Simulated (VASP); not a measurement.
# Band structure of Nb₃Sb

Nb₃Sb in the cubic space group Pm3̄n, with a = 5.264 Å. The bands below were calculated in VASP with the r²SCAN functional (6 × 6 × 6 k-points). Dots are the computed points. Zero is the Fermi level.

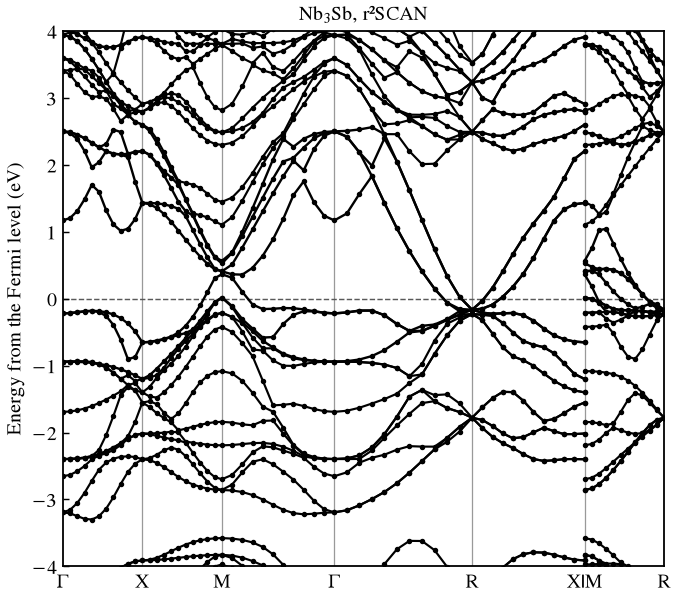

There is no gap: seven bands pass through the Fermi level on the path. The lowest of them runs from −1.20 eV at X to 0.02 eV at M. Another, higher up, runs from −0.90 eV between X and Γ (about 18 % of the way from X) to 0.02 eV at M. The run leaves out spin–orbit coupling, which for Sb splits and shifts bands noticeably.

Run time: 3.2 min on 8 MPI ranks of AMD EPYC 9R45 (Zen 5), shared host (VASP, SCF and bands, r2SCAN, Nb3Sb, 8 atoms, k-mesh 6×6×6, cutoff 400 eV).
